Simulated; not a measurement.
## Bands by layer and vacuum level of monolayer CoS

Aim: the bands that angle-resolved photoemission would see on monolayer CoS, and the vacuum level.

Method: DFT, PBEsol, plane-wave PAW, default files, scalar-relativistic, in the first sound run; inputs show where later runs differ.

### 1. Starting point

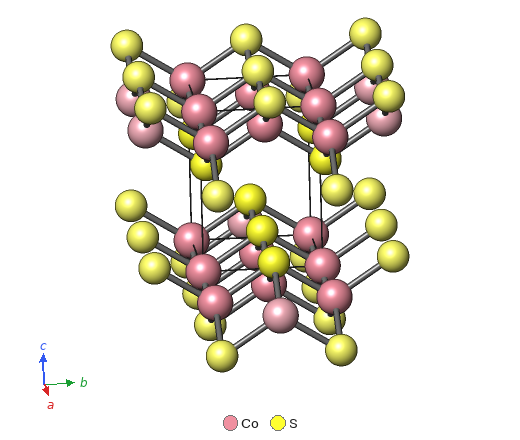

The starting structure, seen slightly off an axis (cobalt pink, sulfur yellow). 2×1×1 cells are drawn. Some periodic images of atoms are drawn too.

Structure file:

```cif
data_structure
_symmetry_space_group_name_H-M 'P4/nmm:1'
_symmetry_Int_Tables_number 129
_cell_length_a 3.6234
_cell_length_b 3.6234
_cell_length_c 5.0129
_cell_angle_alpha 90.000
_cell_angle_beta 90.000
_cell_angle_gamma 90.000
_cell_volume 65.81
loop_
_atom_site_label
_atom_site_type_symbol
_atom_site_symmetry_multiplicity
_atom_site_Wyckoff_symbol
_atom_site_fract_x
_atom_site_fract_y
_atom_site_fract_z
_atom_site_occupancy
Co1 Co 2 a 0.50000 0.50000 0.00000 1
S1 S 2 c 0.00000 0.50000 0.23491 1
```

### 2. The crystal that the slab is cut from

The crystal itself, as given and without relaxation, is the reference for what the surface changes.

Contents of input.yaml:

```yaml
crystal:
  lattice:
    - [3.62337525, 0.0, 0.0]
    - [0.0, 3.62337525, 0.0]
    - [0.0, 0.0, 5.01288594]
  atoms:
    - { symbol: Co, position: [0.5, 0.5, 0.0], spin: 2.0 }
    - { symbol: Co, position: [0.0, 0.0, 0.0], spin: 2.0 }
    - { symbol: S, position: [0.0, 0.5, 0.2349051] }
    - { symbol: S, position: [0.5, 0.0, 0.7650949] }
magnetization:
  spin_polarized: true
kpoints:
  mp_grid: { grid: [6, 6, 6] }
scf:
  occupations: { method: fermi_dirac, width: 0.05 }
  n_extra_bands: 4
hamiltonian:
  xc: pbesol
  pseudopotentials: { kind: paw }
output:
  forces: true
  stress: true
```

Run with:

```sh
dft run input.yaml --threads 2 --pin off --max-ram 6144MiB --backend cpu --events-out ev --progress --plain --runs-dir out
```

Numbers of over 12 decimals in the logs are rounded to 6 here.

The log of the run:

```text
Warning: the band count 27 (scf.n_extra_bands) hosts the net moment |M| = 4.0000 μB (N_el = 46) but caps the reachable moment at 2·n_bands − N_el = 8.0000 μB, below the 30 bands that the automatic rule leaves for it — a moment growing past the seed, or the majority channel's smearing tail, pins there with fewer empty majority states than that count leaves; raise or omit scf.n_extra_bands unless the cap is intended
scf.n_extra_bands = 4 over 23 filled bands (N_el = 46.0): the run solves 27 bands
Engine: dft, aarch64-unknown-linux-gnu
Pseudopotentials: kind: paw
Pseudopotential: Co, paw, valence charge 17, recommended cutoff 420 eV (normal), Co.paw
Pseudopotential: S, paw, valence charge 6, recommended cutoff 420 eV (normal), S.paw
Functional definition: PBEsol
  exchange = pbesol_x
  correlation = pbesol_c
Crystal: 4 atoms, lattice volume = 65.813 Å³
Basis set: ecut = 420 eV, 1273 PW (Γ), exchange–correlation on 50×50×72 points (8 copies of the dense FFT grid, shifted against one another)
Bands: 27, of which v1, the nominal top of the filled ones, is band 23 counted from 1 (22 counted from 0)
Symmetry: 16 space group operations
Space group: P4/nmm (ITA 129), of the structure as read, at distance tolerance 4.0e-5 Å
Magnetic group: BNS 129.411 (UNI 1071), of the structure as read, at distance tolerance 4.0e-5 Å
k-points: 40 of 216
Non-local potential: Co, projectors of the file, l = 0: 3, l = 1: 2, l = 2: 3, l = 3: 1
Non-local potential: S, projectors of the file, l = 0: 2, l = 1: 2, l = 2: 2
PAW form: soft (Blöchl's): semilocal exchange-correlation on the pseudo side does not see the compensation charge
PAW frozen core: Co, regenerated for the run's functional, and the local potential with it (the file was generated under x = pbe(κ = 0.804, μ = 0.219515), c = pbe(β = 0.066725))
PAW frozen core: S, regenerated for the run's functional, and the local potential with it (the file was generated under x = pbe(κ = 0.804, μ = 0.219515), c = pbe(β = 0.066725))
PAW one-centre angular grid: Co, 590 points (default); XC on 64 Gauss nodes
PAW one-centre angular grid: S, 110 points (default); XC on 64 Gauss nodes
Initial density: superposition of atomic densities (chi_scale 0.1, normalization cell)
Starting moments: Σ|m| = 4 μB on 2 of 4 sites
Initial wavefunctions: pseudopotential atomic-orbital guess
Functional: x = pbesol(κ = 0.804, μ = 0.123457), c = pbesol(β = 0.046)
iter 1 solved again at ethr=2.97e-3 eV; its pass at ethr=3.10e-3 eV (dr2=1.37e0 eV) is discarded
SCF iter   1: F=—  HF=-11954.335734 eV  |F-HF|=—  |Δ(HF+E_count)|=         —  Δρ=1.12e-1 (↑1.12e-1 ↓9.26e-2)  dr2=1.39e0  dr2_m=6.04e0  M=1.188 μB ∫|m|=1.387 μB  β_m=0.30  ethr=2.97e-3  ⟨swp⟩=1.0  Hψ=12027  notcnv=0
Mixer restart at iter 1: flushing history
preconditioner: auto → Kerker (q_TF=auto, 2.570 Å⁻¹)  [metal: Δε(μ)=0.059 eV  Ē_g=6.932 eV  σ=0.050 eV  W_gap=0.28  n_scr=20 (ndim 8)  ℏωp=25.1 eV  f_vac=0.015  D(μ)=2.85/eV (n_scr^D=28)]
spin=Collinear: Kerker preconditioning applied to the charge; magnetization (m = ρ↑ − ρ↓) channel mixes plain (no charge-response kernel on spin).
SCF iter   2: F=—  HF=-11955.045551 eV  |F-HF|=—  |Δ(HF+E_count)|=   7.10e-1  Δρ=8.06e-2 (↑6.80e-2 ↓8.06e-2)  dr2=1.36e0  dr2_m=3.20e0  M=1.154 μB ∫|m|=1.314 μB  β_m=0.65  ethr=2.97e-3  ⟨swp⟩=1.5  Hψ=2312  notcnv=0
SCF iter   3: F=—  HF=-11958.294735 eV  |F-HF|=—  |Δ(HF+E_count)|=    3.25e0  Δρ=4.03e-2 (↑4.03e-2 ↓1.81e-2)  dr2=1.00e0  dr2_m=9.93e-2  M=1.054 μB ∫|m|=1.125 μB  β_m=0.58  ethr=2.95e-3  ⟨swp⟩=3.8  Hψ=5150  notcnv=0
SCF iter   4: F=—  HF=-11957.806137 eV  |F-HF|=—  |Δ(HF+E_count)|=   4.89e-1  Δρ=1.33e-2 (↑8.24e-3 ↓1.33e-2)  dr2=6.55e-1  dr2_m=5.55e-3  M=1.018 μB ∫|m|=1.064 μB  β_m=0.62  ethr=2.18e-3  ⟨swp⟩=2.4  Hψ=4580  notcnv=0
SCF iter   5: F=—  HF=-11957.672701 eV  |F-HF|=—  |Δ(HF+E_count)|=   1.33e-1  Δρ=8.79e-3 (↑6.22e-3 ↓8.79e-3)  dr2=1.07e-1  dr2_m=1.68e-3  M=1.040 μB ∫|m|=1.077 μB  β_m=0.81  ethr=1.42e-3  ⟨swp⟩=2.5  Hψ=3235  notcnv=0
SCF iter   6: F=—  HF=-11957.695993 eV  |F-HF|=—  |Δ(HF+E_count)|=   2.33e-2  Δρ=3.24e-3 (↑3.24e-3 ↓3.03e-3)  dr2=2.67e-2  dr2_m=1.76e-4  M=1.045 μB ∫|m|=1.086 μB  β_m=0.87  ethr=2.32e-4  ⟨swp⟩=2.4  Hψ=3514  notcnv=0
SCF iter   7: F=—  HF=-11957.696405 eV  |F-HF|=—  |Δ(HF+E_count)|=   4.12e-4  Δρ=1.60e-3 (↑1.21e-3 ↓1.60e-3)  dr2=7.79e-3  dr2_m=5.76e-5  M=1.047 μB ∫|m|=1.088 μB  β_m=0.93  ethr=5.80e-5  ⟨swp⟩=2.1  Hψ=3524  notcnv=0
SCF iter   8: F=—  HF=-11957.695981 eV  |F-HF|=—  |Δ(HF+E_count)|=   4.24e-4  Δρ=2.38e-4 (↑1.99e-4 ↓2.38e-4)  dr2=2.59e-4  dr2_m=8.07e-7  M=1.047 μB ∫|m|=1.088 μB  β_m=0.96  ethr=1.69e-5  ⟨swp⟩=2.2  Hψ=2871  notcnv=0
SCF iter   9: F=—  HF=-11957.696026 eV  |F-HF|=—  |Δ(HF+E_count)|=   4.51e-5  Δρ=3.43e-5 (↑3.41e-5 ↓3.43e-5)  dr2=5.93e-6  dr2_m=2.30e-8  M=1.047 μB ∫|m|=1.088 μB  β_m=0.98  ethr=5.62e-7  ⟨swp⟩=2.0  Hψ=3179  notcnv=0
SCF iter  10: F=—  HF=-11957.696030 eV  |F-HF|=—  |Δ(HF+E_count)|=   4.00e-6  Δρ=1.05e-5 (↑1.05e-5 ↓9.88e-6)  dr2=3.36e-7  dr2_m=2.72e-9  M=1.047 μB ∫|m|=1.088 μB  β_m=0.99  ethr=1.29e-8  ⟨swp⟩=2.0  Hψ=3331  notcnv=0
SCF iter  11: F=-11957.696030 eV  HF=-11957.696030 eV  |F-HF|=3.66e-8  |Δ(HF+E_count)|=   2.28e-7  Δρ=3.45e-6 (↑3.25e-6 ↓3.45e-6)  dr2=3.94e-8  dr2_m=1.16e-10  M=1.047 μB ∫|m|=1.088 μB  ethr=2.17e-10  ⟨swp⟩=3.0  Hψ=8508  notcnv=0
SCF 1 converged in 11 iterations: F = -11957.696030 eV  dr2 = 3.94e-8
  greatest PAW one-centre occupation: 1.001 electrons in one spin orbital (limit 2), on the Co atom at site 1 (counted from 0), in its partial waves of l = 1
SCF converged after 11 iterations
Magnetization: 1.0473 μB (23.5236 up, 22.4764 down)
Absolute magnetization: 1.0879 μB (∫|ρ↑−ρ↓|, with the PAW one-centre terms)
Spin contamination: 0.0090 ħ² per cell (⟨S²⟩ above its minimum at these occupations)
Per-site moments (μB) at R_I (Å): [(0.481806, 0.891310), (0.481806, 0.891310), (0.023018, 0.891310), (0.023018, 0.891310)]
Free energy (F): -11957.696030 eV
Harris-Foulkes:  -11957.696030 eV  (|F-HF|=3.66e-8)
Internal energy: -11957.678204 eV  (E = F + TS)
E sigma→0 (E₀):  -11957.687117 eV
Entropy (-TS):   -0.017826 eV (-4.457 meV/atom)
Fermi energy:    9.859513 eV
--- Per-component energies (eV) ---
  E_band       = -773.955643
  E_kinetic    = 1126.782734
  E_local      = -9814.426583  (includes V_loc(G=0)·N_el)
  E_nonlocal   = 976.256341
  E_hartree    = 4257.309886
  E_xc         = -508.137823
  E_vxc        = -584.407981  (∫ρ·V_xc dr)
  E_paw        = -4138.310556  (= ΣΔE_a)
  E_vpaw       = -992.789282  (= ΣTr[D̂ρ^β])
  E_aug_tail   = 0.000154  (compensation charges beyond the density's cutoff)
  E_ewald      = -3857.653094
  E_core_change = 0.500737  (= ΣΔE_core)
  E_smearing   = -0.017826  (= −TS)
  E_closure    = -0.000000  (closes the sum)
  Σ components = -11957.696030   (vs F -11957.696030, Δ=0.00e0)
--- Forces (eV/Å), atoms counted from 1 ---
  atom   1  Co     0.00000000     0.00000000     0.00000000
  atom   2  Co     0.00000000     0.00000000    -0.00000000
  atom   3  S      0.00000000     0.00000000    -0.01397235
  atom   4  S      0.00000000     0.00000000     0.01397235
  max |Σ_I F_I| component: 0.00e0 eV/Å
--- Stress (GPa, compression-positive) ---
       -2.855909       0.000000       0.000000
        0.000000      -2.855909       0.000000
        0.000000       0.000000      -0.711872
  P = ⅓ Tr σ = -2.1412 GPa (-21.412 kbar)
```

Elapsed: 6.5 s, on 2 threads of Arm Neoverse V1, shared host; peak memory 0.42 GiB; 13 s of CPU time.

This step gave:

```yaml
free_energy: -11957.6960 eV
energy_at_zero_smearing: -11957.6871 eV
smearing_term_ts: 0.01783 eV
fermi_energy: 9.860 eV
magnetization: 1.047 μB
absolute_magnetization: 1.088 μB
site_moments: 0.4818, 0.4818, 0.02302, 0.02302 μB
symmetry_operations: 16
pressure: -2.141 GPa
```

This run is spin-polarised, with a net moment of 1.05 μB a cell.

### 3. Relaxing the atoms

System of this step: CoS. The cell holds 4 atoms: 2 S and 2 Co. Cell: a = 3.623 Å, b = 3.623 Å, c = 17.355 Å, α = 90.0°, β = 90.0°, γ = 90.0°. It derives from CoS. How the cell was made: sheets cut from a layered crystal; 1 sheet. Regions: L1, 1 atom (1 S); L2, 2 atoms (2 Co); L3, 1 atom (1 S). Vacuum lies along c.

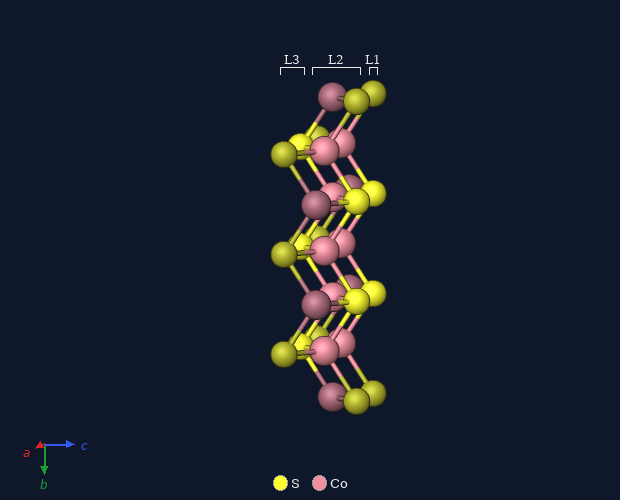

The cell of this step (sulfur yellow, cobalt pink). 1×2×1 cells are drawn. Some periodic images of atoms are drawn too.

The cut or typed positions aren't at rest, and spectra shift with geometry, so the relaxation comes first. A dispersion term is on.

Contents of input.yaml:

```yaml
crystal:
  lattice:
    - [3.62337525, 0.0, 0.0]
    - [0.0, 3.62337525, 0.0]
    - [0.0, 0.0, 17.355104946]
  atoms:
    - { symbol: S, position: [0.0, 0.5, 0.567850496] }
    - { symbol: Co, position: [0.5, 0.5, 0.5], spin: 2.0 }
    - { symbol: Co, position: [0.0, 0.0, 0.5], spin: 2.0 }
    - { symbol: S, position: [0.5, 0.0, 0.432149504] }
magnetization:
  spin_polarized: true
kpoints:
  mp_grid: { grid: [8, 8, 1] }
scf:
  occupations: { method: fermi_dirac, width: 0.05 }
  n_extra_bands: 8
hamiltonian:
  xc: pbesol
  pseudopotentials: { kind: paw }
  dispersion: d3bj
output:
  forces: true
  write_potential: true
  volumetric_format: []
relax:
  f_tol: 0.03
  max_steps: 45
```

The log of the run:

```text
[...]
Crystal: 4 atoms, lattice volume = 227.853 Å³
Basis set: ecut = 420 eV, 4419 PW (Γ), exchange–correlation on 50×50×240 points (8 copies of the dense FFT grid, shifted against one another)
Bands: 31, of which v1, the nominal top of the filled ones, is band 23 counted from 1 (22 counted from 0)
Symmetry: 16 space group operations
[...]
k-points: 15 of 64
[...]
Starting moments: Σ|m| = 4 μB on 2 of 4 sites
[...]
SCF iter   1: F=—  HF=-11954.495144 eV  |F-HF|=—  |Δ(HF+E_count)|=         —  Δρ=1.83e-2 (↑1.83e-2 ↓1.36e-2)  dr2=1.72e0  dr2_m=1.13e-1  M=3.424 μB ∫|m|=3.473 μB  β_m=0.30  ethr=3.10e-3  ⟨swp⟩=10.4  Hψ=5507  notcnv=0  defer=6
[...]
spin=Collinear: LDOS preconditioning applied to the charge; magnetization (m = ρ↑ − ρ↓) channel mixes plain (no charge-response kernel on spin).
SCF iter   2: F=—  HF=-11955.650421 eV  |F-HF|=—  |Δ(HF+E_count)|=    1.16e0  Δρ=1.93e-2 (↑1.93e-2 ↓9.78e-3)  dr2=7.54e-1  dr2_m=2.56e-1  M=3.097 μB ∫|m|=3.178 μB  β_m=0.48  ethr=3.10e-3  ⟨swp⟩=2.9  Hψ=1536  notcnv=0  defer=56
[...]
SCF iter  15: F=-11958.217881 eV  HF=-11958.217881 eV  |F-HF|=5.97e-8  |Δ(HF+E_count)|=   5.24e-6  Δρ=6.53e-6 (↑6.53e-6 ↓4.62e-6)  dr2=2.00e-7  dr2_m=2.78e-9  M=0.802 μB ∫|m|=0.866 μB  ethr=6.90e-10  ⟨swp⟩=8.0  Hψ=6915  notcnv=0
SCF 1 converged in 15 iterations: F = -11958.217881 eV  dr2 = 2.00e-7
[...]
relax step   1: F+E_penalty+E_count = -11958.21788060 eV  Δ(F+E_penalty+E_count) = +0.000e0 eV  max|allowed force component| = 3.483e-2 eV/Å  Δτ_max = 0.0000 Å  (15 SCF iters, dr2 threshold 2.25e-5 eV, accepted)
[...]
Starting moments: Σ|m| = 4 μB on 2 of 4 sites; this step starts from the density that it was given
[...]
SCF iter   5: F=-11958.217944 eV  HF=-11958.217944 eV  |F-HF|=3.32e-8  |Δ(HF+E_count)|=   1.24e-6  Δρ=1.32e-6 (↑1.32e-6 ↓4.87e-7)  dr2=4.04e-9  dr2_m=6.63e-10  M=0.804 μB ∫|m|=0.868 μB  ethr=1.66e-10  ⟨swp⟩=7.5  Hψ=5923  notcnv=0
SCF 2 converged in 5 iterations: F = -11958.217944 eV  dr2 = 4.04e-9
relax step   2: F+E_penalty+E_count = -11958.21794375 eV  Δ(F+E_penalty+E_count) = -6.314e-5 eV  max|allowed force component| = 1.463e-2 eV/Å  Δτ_max = 0.0013 Å  (5 SCF iters, accepted)
NSCF: frozen V_eff on 15 k-points
the band table was solved once a step of the walk had ended and its energy, with any forces and stress, was formed, with the checks that follow a solve (6489 applications of the Hamiltonian). They found nothing against the state; the energy, forces and stress were not computed again (output.eigenvalues in the input reference)
WARN: The output density's exchange-correlation potential varies sharply where the density is thin. Do not read a vacuum level from v_tot or v_xc, or from such a field of the output density. On a cell that repeats whose density bears no net charge and no dipole along the vacuum's axis use v_es (v_loc + v_h of the components); under efield.dipole_correction with no amplitude use v_es + v_field, which holds any externa [...]
SCF converged after 5 iterations
Magnetization: 0.8044 μB (23.4022 up, 22.5978 down)
Absolute magnetization: 0.8684 μB (∫|ρ↑−ρ↓|, with the PAW one-centre terms)
[...]
Per-site moments (μB) at R_I (Å): [(0.010768, 0.891024), (0.391524, 0.891024), (0.391524, 0.891024), (0.010768, 0.891024)]
Free energy (F): -11958.217944 eV
[...]
Internal energy: -11958.192443 eV  (E = F + TS)
E sigma→0 (E₀):  -11958.205193 eV
Entropy (-TS):   -0.025501 eV (-6.375 meV/atom)
Fermi energy:    -0.412869 eV
[...]
--- Forces (eV/Å), atoms counted from 1 ---
  atom   1  S      0.00000000     0.00000000    -0.01462585
  atom   2  Co     0.00000000     0.00000000     0.00000000
  atom   3  Co     0.00000000     0.00000000    -0.00000000
  atom   4  S      0.00000000     0.00000000     0.01462585
  max |Σ_I F_I| component: 1.67e-16 eV/Å
--- Band table (eV; the first three rows and the last of 30) ---
  k-point 0 ↑: bands = [... 19 lower, -1.5437, -1.2654, -1.2654, -1.1447, 0.2772, 1.1449, 1.1449, 2.8391, ... 4 higher]
  k-point 1 ↑: bands = [... 19 lower, -1.6037, -1.5972, -1.5739, -0.8310, 0.3149, 0.8018, 1.1042, 3.2265, ... 4 higher]
  k-point 2 ↑: bands = [... 19 lower, -2.0448, -1.9666, -1.7911, -0.4411, 0.3007, 0.3432, 0.9726, 3.9948, ... 4 higher]
  k-point 14 ↓: bands = [... 19 lower, -2.8547, -1.6915, -1.6915, -1.6753, -1.6753, -0.1568, -0.1568, 5.0129, ... 4 higher]
--- Relaxed structure (2 steps of the walk, 2 accepted, 0 SCFs on fresh bases) ---
  F+E_penalty+E_count = -11958.21794375 eV   max|allowed force component| = 1.463e-2 eV/Å
  atoms:
    - { symbol: S, position: [0.0, 0.5, 0.567777] }
    - { symbol: Co, position: [0.5, 0.5, 0.5] }
    - { symbol: Co, position: [0.0, 0.0, 0.5] }
    - { symbol: S, position: [0.5, 0.0, 0.432223] }
```

Run time: 21 s. Hardware: 2 threads; peak memory 0.57 GiB; 41 s of CPU time.

Hardly anything moved in the relaxation; the energy changed by under 0.2 meV an atom.

This step gave:

- free energy: -11958.2179 eV
- energy at zero smearing: -11958.2052 eV
- smearing term TS: 0.02550 eV
- Fermi energy: -0.4129 eV
- magnetization: 0.8044 μB
- absolute magnetization: 0.8684 μB
- site moments: 0.01077, 0.3915, 0.3915, 0.01077 μB
- work function, upper face: 4.621 eV
- work function, lower face: 4.621 eV

### 4. Layer-resolved bands, DOS and potential

The main run: bands along the zone's path, the projected DOS and the planar potential.

Contents of input.yaml:

```yaml
crystal:
  lattice:
    - [3.62337525, 0.0, 0.0]
    - [0.0, 3.62337525, 0.0]
    - [0.0, 0.0, 17.355104946]
  atoms:
    - { symbol: S, position: [0.0, 0.5, 0.5677771775] }
    - { symbol: Co, position: [0.5, 0.5, 0.5], spin: 2.0 }
    - { symbol: Co, position: [0.0, 0.0, 0.5], spin: 2.0 }
    - { symbol: S, position: [0.5, 0.0, 0.4322228225] }
magnetization:
  spin_polarized: true
kpoints:
  mp_grid: { grid: [10, 10, 1] }
scf:
  occupations: { method: fermi_dirac, width: 0.05 }
  n_extra_bands: 8
hamiltonian:
  xc: pbesol
  pseudopotentials: { kind: paw }
output:
  forces: true
  write_potential: true
  volumetric_format: []
  efg: { contact_densities: true }
  dos:
    projected: true
    de: 0.05
    e_range: [-30, 12]
    method: { smearing: { sigma: 0.15, scheme: gaussian } }
  eigenstates:
    kpoints:
      - [0.5, 0.5, 0.0]
      - [0.475, 0.475, 0.0]
      - [0.45, 0.45, 0.0]
      - [0.425, 0.425, 0.0]
      - [0.4, 0.4, 0.0]
      - [0.375, 0.375, 0.0]
      # [... 40 more points ...]
      - [0.5, 0.42857143, 0.0]
      - [0.5, 0.46428571, 0.0]
    e_range: [-8.0, 4.0]
    unfold:
      supercell_matrix: [[1, 0, 0], [0, 1, 0], [0, 0, 1]]
      layers:
        axis: 3
        edges: [0.201743, 0.403413, 0.465428, 0.534572, 0.596586, 0.798256]
```

The log of the run:

```text
[...]
Crystal: 4 atoms, lattice volume = 227.853 Å³
Basis set: ecut = 420 eV, 4419 PW (Γ), exchange–correlation on 50×50×240 points (8 copies of the dense FFT grid, shifted against one another)
Bands: 31, of which v1, the nominal top of the filled ones, is band 23 counted from 1 (22 counted from 0)
Symmetry: 16 space group operations
[...]
k-points: 21 of 100
[...]
Starting moments: Σ|m| = 4 μB on 2 of 4 sites
[...]
SCF iter   1: F=—  HF=-11954.832725 eV  |F-HF|=—  |Δ(HF+E_count)|=         —  Δρ=6.32e-2 (↑6.32e-2 ↓4.60e-2)  dr2=1.67e0  dr2_m=5.97e0  M=1.260 μB ∫|m|=1.390 μB  β_m=0.30  ethr=3.10e-3  ⟨swp⟩=10.5  Hψ=7771  notcnv=0  defer=8
[...]
SCF iter  10: F=-11957.606837 eV  HF=-11957.606837 eV  |F-HF|=4.95e-9  |Δ(HF+E_count)|=   1.70e-7  Δρ=2.88e-7 (↑2.63e-7 ↓2.88e-7)  dr2=2.83e-10  dr2_m=1.59e-11  M=1.041 μB ∫|m|=1.079 μB  ethr=4.71e-11  ⟨swp⟩=16.5  Hψ=10407  notcnv=0
SCF 1 converged in 10 iterations: F = -11957.606837 eV  dr2 = 2.83e-10
[...]
SCF converged after 10 iterations
Magnetization: 1.0408 μB (23.5204 up, 22.4796 down)
Absolute magnetization: 1.0788 μB (∫|ρ↑−ρ↓|, with the PAW one-centre terms)
[...]
Per-site moments (μB) at R_I (Å): [(0.023467, 0.891024), (0.478280, 0.891024), (0.478280, 0.891024), (0.023467, 0.891024)]
Free energy (F): -11957.606837 eV
[...]
Internal energy: -11957.587902 eV  (E = F + TS)
E sigma→0 (E₀):  -11957.597369 eV
Entropy (-TS):   -0.018935 eV (-4.734 meV/atom)
Fermi energy:    -0.407019 eV
[...]
--- Forces (eV/Å), atoms counted from 1 ---
  atom   1  S      0.00000000     0.00000000    -0.02518008
  atom   2  Co     0.00000000     0.00000000     0.00000000
  atom   3  Co     0.00000000     0.00000000     0.00000000
  atom   4  S      0.00000000     0.00000000     0.02518008
  max |Σ_I F_I| component: 0.00e0 eV/Å
--- PAW observables at the nuclei: V_zz in 10²¹ V/m², potentials from the cell's mean, atoms counted from 1 ---
  atom   1  S  V_zz =    -2.807075   η = 0.0000   by run symmetry: allowed
            electrostatic potential = -1623.008312 V   contact ρ = 19702.051557 e/Å³   contact ρ_s (e/Å³): all electrons +0.068866, valence +0.082169
  atom   2  Co V_zz =    -1.228351   η = 0.0000   by run symmetry: allowed
[...]
atom   3  Co V_zz =    -1.228351   η = 0.0000   by run symmetry: allowed
[...]
atom   4  S  V_zz =    -2.807075   η = 0.0000   by run symmetry: allowed
[...]
--- Band table (eV; the first three rows and the last of 42) ---
  k-point 0 ↑: bands = [... 19 lower, -1.5676, -1.2977, -1.2977, -1.1885, 0.2536, 1.1183, 1.1183, 2.8331, ... 4 higher]
  k-point 1 ↑: bands = [... 19 lower, -1.6059, -1.5545, -1.5128, -0.9423, 0.2811, 0.8770, 1.0924, 3.0975, ... 4 higher]
  k-point 2 ↑: bands = [... 19 lower, -1.8937, -1.8636, -1.7263, -0.6367, 0.2931, 0.4754, 1.0105, 3.6550, ... 4 higher]
  k-point 20 ↓: bands = [... 19 lower, -2.8118, -1.6410, -1.6410, -1.6284, -1.6284, -0.1041, -0.1041, 5.0340, ... 4 higher]
```

Wall time 29 s (2 threads); peak memory 0.65 GiB; 57 s of CPU time.

Numbers from this step:

| Item | Value |
| --- | --- |
| free energy | -11957.6068 eV |
| energy at zero smearing | -11957.5974 eV |
| smearing term TS | 0.01893 eV |
| Fermi energy | -0.4070 eV |
| magnetization | 1.041 μB |
| absolute magnetization | 1.079 μB |
| site moments | 0.02347, 0.4783, 0.4783, 0.02347 μB |
| zero of energy | Fermi level |
| share of occupied states in no projected shell | 0.0194 of the occupied states in the window |
| DOS at the Fermi level | 2.437 states/eV/cell |
| work function, upper face | 4.615 eV |
| work function, lower face | 4.615 eV |

[end of part 1 of 3]

[Logs are printed without paths, hosts, clocks, repeated set-up lines and the standing remarks that a program may print on its own settings, such as how far it seeks lower states.]

[Hosts, paths, dates, database ids (printed as entryN), source tags and the programs' standing remarks are cut or masked in the printed files.]

[Maps of the electrostatic potential energy from the program leave out the sawtooth potential of an applied field or a dipole correction, so their vacuum need not be flat; work functions include it.]
